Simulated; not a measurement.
# BSiNH (doublet): PBE, BLYP, r2SCAN, B97M-V, PBE0, B3LYP, wB97M-V, B2PLYP over vertical spin and charge gaps, def2-QZVPP

Aim: run BSiNH (doublet) with these functionals over vertical spin and charge gaps, and hold them against the top wave-function level at the same points.

Program: an electronic-structure code, Gaussian basis. Level of theory: def2-QZVPP, all electrons in the functionals, frozen cores in the correlation of double hybrids and RPA. These are calculated values, not measurements.

The runs, in order: PBE, BLYP, r2SCAN, B97M-V, PBE0, B3LYP, wB97M-V, B2PLYP, at charge 0, doublet; charge 0, quartet; charge 1, singlet; charge 1, triplet.

2 further runs of the same task are left out: 2 set aside as unsound or not needed.

### 1 The system

The geometry is a PBE0/def2-TZVP stationary point (not a proven minimum).

4 atoms, charge 0, spin multiplicity 2.

Atoms are counted from 1 here; the program's logs count them from 0.

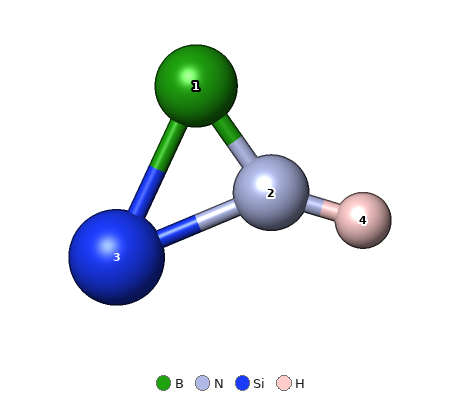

The structure; boron green, nitrogen light blue, silicon blue, hydrogen pink; atoms are numbered from 1 in the order of the file.

No dispersion term is added; B97M-V, wB97M-V hold VV10 nonlocal correlation. B3LYP takes the VWN-RPA correlation.

The geometry shown and the zero of energy belong to the point charge 0, doublet. The yardstick, UCCSD(T), and other wave-function levels (R restricted, U unrestricted, valence and pair active spaces) come from earlier runs.

### 2 PBE, charge 0, doublet

File in.yaml:

```yaml
crystal:
  periodic: [false, false, false]
  atoms:
    - {symbol: B, position_ang: [0.000000, -0.897712, 0.910090]}
    - {symbol: N, position_ang: [0.000000, 0.476424, 0.875935]}
    - {symbol: Si, position_ang: [0.000000, 0.061811, -0.840355]}
    - {symbol: H, position_ang: [0.000000, 1.285841, 1.482090]}
basis:
  gaussian: {orbitals: "def2-QZVPP.json"}
magnetization: {spin_polarized: true, initial_magnetization: 1}
hamiltonian: {xc: {name: PBE}}
output: {orbitals: {seedname: orbitals}}
```

Launch:

```
$ dft run in.yaml --threads 1 --pin off --events-out ev --progress --plain --max-ram 2393MiB
```

The log of the run, cut to the lines that bear on the results:

```text
Functional definition: PBE
  name "PBE"
  cite "Perdew, Burke & Ernzerhof, Phys. Rev. Lett. 77, 3865 (1996) doi:10.1103/PhysRevLett.77.3865"
  parent pbe
[...]
783 factors; their error is unknown
[...]
mean field -10052.11097225 eV, -369.4082646648 hartree, gradient 4.3e-5 eV, S^2 0.756807; 3 other end points of the search recorded, 0 dependent functions left out
reference -10052.11100918 eV, -369.4082660218 hartree; 14, 13 occupied and 200, 201 virtual orbitals, 783 factors
Total energy: -10052.11100918 eV, -369.4082660218 hartree
```

Wall time 17 s (1 thread of Arm Neoverse V1, shared host); peak memory 0.41 GiB.

From the report: ⟨S²⟩ of the determinant 0.757 (pure doublet: 0.75).

### 3 PBE, charge 0, quartet

Changes to in.yaml since step 2:

```diff
@@ -9,3 +9,3 @@
   gaussian: {orbitals: "def2-QZVPP.json"}
-magnetization: {spin_polarized: true, initial_magnetization: 1}
+magnetization: {spin_polarized: true, initial_magnetization: 3}
 hamiltonian: {xc: {name: PBE}}
```

Same command.

The log of the run, cut to the lines that bear on the results:

```text
Functional definition: PBE
  name "PBE"
  cite "Perdew, Burke & Ernzerhof, Phys. Rev. Lett. 77, 3865 (1996) doi:10.1103/PhysRevLett.77.3865"
  parent pbe
[...]
783 factors; their error is unknown
[...]
mean field -10050.04544611 eV, -369.3323579791 hartree, gradient 3.2e-5 eV, S^2 3.756132; 1 other end points of the search recorded, 0 dependent functions left out
reference -10050.04548678 eV, -369.3323594738 hartree; 15, 12 occupied and 199, 202 virtual orbitals, 783 factors
Total energy: -10050.04548678 eV, -369.3323594738 hartree
```

It took 11 s on 1 thread of Arm Neoverse V1, shared host; peak memory 0.25 GiB.

From the report: ⟨S²⟩ of the determinant 3.756 (pure quartet: 3.75).

From charge 0, doublet: +47.6 kcal/mol.

### 4 PBE, charge 1, singlet

Changes to in.yaml since step 3:

```diff
@@ -9,3 +9,4 @@
   gaussian: {orbitals: "def2-QZVPP.json"}
-magnetization: {spin_polarized: true, initial_magnetization: 3}
+total_charge: 1
+magnetization: {spin_polarized: true, initial_magnetization: 0}
 hamiltonian: {xc: {name: PBE}}
```

Launched as before.

The log of the run, cut to the lines that bear on the results:

```text
Functional definition: PBE
  name "PBE"
  cite "Perdew, Burke & Ernzerhof, Phys. Rev. Lett. 77, 3865 (1996) doi:10.1103/PhysRevLett.77.3865"
  parent pbe
[...]
783 factors; their error is unknown
[...]
mean field -10044.24729721 eV, -369.1192799373 hartree, gradient 1.7e-5 eV, S^2 0.183300; 4 other end points of the search recorded, 0 dependent functions left out
reference -10044.24733386 eV, -369.1192812839 hartree; 13, 13 occupied and 201, 201 virtual orbitals, 783 factors
Total energy: -10044.24733386 eV, -369.1192812839 hartree
```

Wall time 25 s (1 thread of Arm Neoverse V1, shared host); peak memory 0.49 GiB.

From the report: ⟨S²⟩ of the determinant 0.183 (pure singlet: 0.00).

From charge 0, doublet: +181.3 kcal/mol.

### 5 PBE, charge 1, triplet

Changes to in.yaml since step 4:

```diff
@@ -10,3 +10,3 @@
 total_charge: 1
-magnetization: {spin_polarized: true, initial_magnetization: 0}
+magnetization: {spin_polarized: true, initial_magnetization: 2}
 hamiltonian: {xc: {name: PBE}}
```

The command is unchanged.

The log of the run, cut to the lines that bear on the results:

```text
Functional definition: PBE
  name "PBE"
  cite "Perdew, Burke & Ernzerhof, Phys. Rev. Lett. 77, 3865 (1996) doi:10.1103/PhysRevLett.77.3865"
  parent pbe
[...]
783 factors; their error is unknown
[...]
mean field -10043.49375985 eV, -369.0915879499 hartree, gradient 2.5e-5 eV, S^2 2.011062; 3 other end points of the search recorded, 0 dependent functions left out
reference -10043.49380043 eV, -369.0915894414 hartree; 14, 12 occupied and 200, 202 virtual orbitals, 783 factors
Total energy: -10043.49380043 eV, -369.0915894414 hartree
```

Wall time 15 s (1 thread of Arm Neoverse V1, shared host); peak memory 0.4 GiB.

From the report: ⟨S²⟩ of the determinant 2.011 (pure triplet: 2.00).

From charge 0, doublet: +198.7 kcal/mol.

### 6 BLYP, charge 0, doublet

Changes to in.yaml since step 5:

```diff
@@ -9,5 +9,3 @@
   gaussian: {orbitals: "def2-QZVPP.json"}
-total_charge: 1
-magnetization: {spin_polarized: true, initial_magnetization: 2}
-hamiltonian: {xc: {name: PBE}}
-output: {orbitals: {seedname: orbitals}}
+magnetization: {spin_polarized: true, initial_magnetization: 1}
+hamiltonian: {xc: {name: BLYP}}
```

Same command.

The log of the run, cut to the lines that bear on the results:

```text
Functional definition: BLYP
  name "BLYP"
  cite "Becke, Phys. Rev. A 38, 3098 (1988) doi:10.1103/PhysRevA.38.3098"
  cite "Lee, Yang & Parr, Phys. Rev. B 37, 785 (1988) doi:10.1103/PhysRevB.37.785"
[...]
783 factors; their error is unknown
[...]
mean field -10058.44306380 eV, -369.6409647372 hartree, gradient 6.5e-6 eV, S^2 0.755334; 3 other end points of the search recorded, 0 dependent functions left out
reference -10058.44333537 eV, -369.6409747172 hartree; 14, 13 occupied and 200, 201 virtual orbitals, 783 factors
Total energy: -10058.44333537 eV, -369.6409747172 hartree
```

It took 18 s on 1 thread of Arm Neoverse V1, shared host; peak memory 0.41 GiB.

From the report: ⟨S²⟩ of the determinant 0.755 (pure doublet: 0.75).

### 7 BLYP, charge 0, quartet

Changes to in.yaml since step 6:

```diff
@@ -9,3 +9,3 @@
   gaussian: {orbitals: "def2-QZVPP.json"}
-magnetization: {spin_polarized: true, initial_magnetization: 1}
+magnetization: {spin_polarized: true, initial_magnetization: 3}
 hamiltonian: {xc: {name: BLYP}}
```

The command is unchanged.

The log of the run, cut to the lines that bear on the results:

```text
Functional definition: BLYP
  name "BLYP"
  cite "Becke, Phys. Rev. A 38, 3098 (1988) doi:10.1103/PhysRevA.38.3098"
  cite "Lee, Yang & Parr, Phys. Rev. B 37, 785 (1988) doi:10.1103/PhysRevB.37.785"
[...]
783 factors; their error is unknown
[...]
mean field -10056.22442326 eV, -369.5594312010 hartree, gradient 1.1e-5 eV, S^2 3.754953; 1 other end points of the search recorded, 0 dependent functions left out
reference -10056.22469808 eV, -369.5594413004 hartree; 15, 12 occupied and 199, 202 virtual orbitals, 783 factors
Total energy: -10056.22469808 eV, -369.5594413004 hartree
```

Run time: 11 s. Hardware: 1 thread of Arm Neoverse V1, shared host; peak memory 0.25 GiB.

From the report: ⟨S²⟩ of the determinant 3.755 (pure quartet: 3.75).

From charge 0, doublet: +51.2 kcal/mol.

### 8 BLYP, charge 1, singlet

Changes to in.yaml since step 7:

```diff
@@ -9,3 +9,4 @@
   gaussian: {orbitals: "def2-QZVPP.json"}
-magnetization: {spin_polarized: true, initial_magnetization: 3}
+total_charge: 1
+magnetization: {spin_polarized: true, initial_magnetization: 0}
 hamiltonian: {xc: {name: BLYP}}
```

The command is unchanged.

The log of the run, cut to the lines that bear on the results:

```text
Functional definition: BLYP
  name "BLYP"
  cite "Becke, Phys. Rev. A 38, 3098 (1988) doi:10.1103/PhysRevA.38.3098"
  cite "Lee, Yang & Parr, Phys. Rev. B 37, 785 (1988) doi:10.1103/PhysRevB.37.785"
[...]
783 factors; their error is unknown
[...]
mean field -10050.79345475 eV, -369.3598467894 hartree, gradient 4.1e-6 eV, S^2 0.061934; 4 other end points of the search recorded, 0 dependent functions left out
reference -10050.79372927 eV, -369.3598568781 hartree; 13, 13 occupied and 201, 201 virtual orbitals, 783 factors
Total energy: -10050.79372927 eV, -369.3598568781 hartree
```

Run time: 37 s. Hardware: 1 thread of Arm Neoverse V1, shared host; peak memory 0.49 GiB.

From the report: ⟨S²⟩ of the determinant 0.062 (pure singlet: 0.00).

From charge 0, doublet: +176.4 kcal/mol.

### 9 BLYP, charge 1, triplet

Changes to in.yaml since step 8:

```diff
@@ -10,3 +10,3 @@
 total_charge: 1
-magnetization: {spin_polarized: true, initial_magnetization: 0}
+magnetization: {spin_polarized: true, initial_magnetization: 2}
 hamiltonian: {xc: {name: BLYP}}
```

Same command.

The log of the run, cut to the lines that bear on the results:

```text
Functional definition: BLYP
  name "BLYP"
  cite "Becke, Phys. Rev. A 38, 3098 (1988) doi:10.1103/PhysRevA.38.3098"
  cite "Lee, Yang & Parr, Phys. Rev. B 37, 785 (1988) doi:10.1103/PhysRevB.37.785"
[...]
783 factors; their error is unknown
[...]
mean field -10049.89958726 eV, -369.3269977652 hartree, gradient 2.0e-5 eV, S^2 2.007490; 3 other end points of the search recorded, 0 dependent functions left out
reference -10049.89986796 eV, -369.3270080808 hartree; 14, 12 occupied and 200, 202 virtual orbitals, 783 factors
Total energy: -10049.89986796 eV, -369.3270080808 hartree
```

Run time: 16 s. Hardware: 1 thread of Arm Neoverse V1, shared host; peak memory 0.4 GiB.

From the report: ⟨S²⟩ of the determinant 2.007 (pure triplet: 2.00).

From charge 0, doublet: +197.0 kcal/mol.

### 10 r2SCAN, charge 0, doublet

Changes to in.yaml since step 9:

```diff
@@ -9,4 +9,3 @@
   gaussian: {orbitals: "def2-QZVPP.json"}
-total_charge: 1
-magnetization: {spin_polarized: true, initial_magnetization: 2}
-hamiltonian: {xc: {name: BLYP}}
+magnetization: {spin_polarized: true, initial_magnetization: 1}
+hamiltonian: {xc: {name: r2SCAN}}
```

The command is unchanged.

The log of the run, cut to the lines that bear on the results:

```text
Functional definition: r2SCAN
  name "r2SCAN"
  cite "Furness, Kaplan, Ning, Perdew & Sun, J. Phys. Chem. Lett. 11, 8208 (2020) doi:10.1021/acs.jpclett.0c02405"
  cite "Furness, Kaplan, Ning, Perdew & Sun, J. Phys. Chem. Lett. 11, 9248 (2020) doi:10.1021/acs.jpclett.0c03077"
  parent r2scan
[...]
783 factors; their error is unknown
[...]
mean field -10056.82897169 eV, -369.5816479461 hartree, gradient 1.5e-5 eV, S^2 0.762799; 1 other end points of the search recorded, 0 dependent functions left out
reference -10056.82898799 eV, -369.5816485452 hartree; 14, 13 occupied and 200, 201 virtual orbitals, 783 factors
Total energy: -10056.82898799 eV, -369.5816485452 hartree
```

It took 19 s on 1 thread of Arm Neoverse V1, shared host; peak memory 0.45 GiB.

From the report: ⟨S²⟩ of the determinant 0.763 (pure doublet: 0.75).

### 11 r2SCAN, charge 0, quartet

Changes to in.yaml since step 10:

```diff
@@ -9,3 +9,3 @@
   gaussian: {orbitals: "def2-QZVPP.json"}
-magnetization: {spin_polarized: true, initial_magnetization: 1}
+magnetization: {spin_polarized: true, initial_magnetization: 3}
 hamiltonian: {xc: {name: r2SCAN}}
```

Launched as before.

The log of the run, cut to the lines that bear on the results:

```text
Functional definition: r2SCAN
  name "r2SCAN"
  cite "Furness, Kaplan, Ning, Perdew & Sun, J. Phys. Chem. Lett. 11, 8208 (2020) doi:10.1021/acs.jpclett.0c02405"
  cite "Furness, Kaplan, Ning, Perdew & Sun, J. Phys. Chem. Lett. 11, 9248 (2020) doi:10.1021/acs.jpclett.0c03077"
  parent r2scan
[...]
783 factors; their error is unknown
[...]
mean field -10054.90467217 eV, -369.5109312429 hartree, gradient 3.4e-5 eV, S^2 3.763707; 3 other end points of the search recorded, 0 dependent functions left out
reference -10054.90468927 eV, -369.5109318715 hartree; 15, 12 occupied and 199, 202 virtual orbitals, 783 factors
Total energy: -10054.90468927 eV, -369.5109318715 hartree
```

Wall time 27 s (1 thread of Arm Neoverse V1, shared host); peak memory 0.29 GiB.

From the report: ⟨S²⟩ of the determinant 3.764 (pure quartet: 3.75).

From charge 0, doublet: +44.4 kcal/mol.

### 12 r2SCAN, charge 1, singlet

Changes to in.yaml since step 11:

```diff
@@ -9,3 +9,4 @@
   gaussian: {orbitals: "def2-QZVPP.json"}
-magnetization: {spin_polarized: true, initial_magnetization: 3}
+total_charge: 1
+magnetization: {spin_polarized: true, initial_magnetization: 0}
 hamiltonian: {xc: {name: r2SCAN}}
```

Launched as before.

The log of the run, cut to the lines that bear on the results:

```text
Functional definition: r2SCAN
  name "r2SCAN"
  cite "Furness, Kaplan, Ning, Perdew & Sun, J. Phys. Chem. Lett. 11, 8208 (2020) doi:10.1021/acs.jpclett.0c02405"
  cite "Furness, Kaplan, Ning, Perdew & Sun, J. Phys. Chem. Lett. 11, 9248 (2020) doi:10.1021/acs.jpclett.0c03077"
  parent r2scan
[...]
783 factors; their error is unknown
[...]
mean field -10048.89179466 eV, -369.2899620702 hartree, gradient 2.3e-5 eV, S^2 0.456417; 1 other end points of the search recorded, 0 dependent functions left out
reference -10048.89180863 eV, -369.2899625835 hartree; 13, 13 occupied and 201, 201 virtual orbitals, 783 factors
Total energy: -10048.89180863 eV, -369.2899625835 hartree
```

It took 32 s on 1 thread of Arm Neoverse V1, shared host; peak memory 0.48 GiB.

From the report: ⟨S²⟩ of the determinant 0.456 (pure singlet: 0.00).

From charge 0, doublet: +183.0 kcal/mol.

### 13 r2SCAN, charge 1, triplet

Changes to in.yaml since step 12:

```diff
@@ -10,3 +10,3 @@
 total_charge: 1
-magnetization: {spin_polarized: true, initial_magnetization: 0}
+magnetization: {spin_polarized: true, initial_magnetization: 2}
 hamiltonian: {xc: {name: r2SCAN}}
```

Same command.

The log of the run, cut to the lines that bear on the results:

```text
Functional definition: r2SCAN
  name "r2SCAN"
  cite "Furness, Kaplan, Ning, Perdew & Sun, J. Phys. Chem. Lett. 11, 8208 (2020) doi:10.1021/acs.jpclett.0c02405"
  cite "Furness, Kaplan, Ning, Perdew & Sun, J. Phys. Chem. Lett. 11, 9248 (2020) doi:10.1021/acs.jpclett.0c03077"
  parent r2scan
[...]
783 factors; their error is unknown
[...]
mean field -10048.30421541 eV, -369.2683689310 hartree, gradient 8.0e-6 eV, S^2 2.020154; 0 other end points of the search recorded, 0 dependent functions left out
reference -10048.30423015 eV, -369.2683694729 hartree; 14, 12 occupied and 200, 202 virtual orbitals, 783 factors
Total energy: -10048.30423015 eV, -369.2683694729 hartree
```

Wall time 18 s (1 thread of Arm Neoverse V1, shared host); peak memory 0.43 GiB.

From the report: ⟨S²⟩ of the determinant 2.020 (pure triplet: 2.00).

From charge 0, doublet: +196.6 kcal/mol.

[end of part 1 of 3]
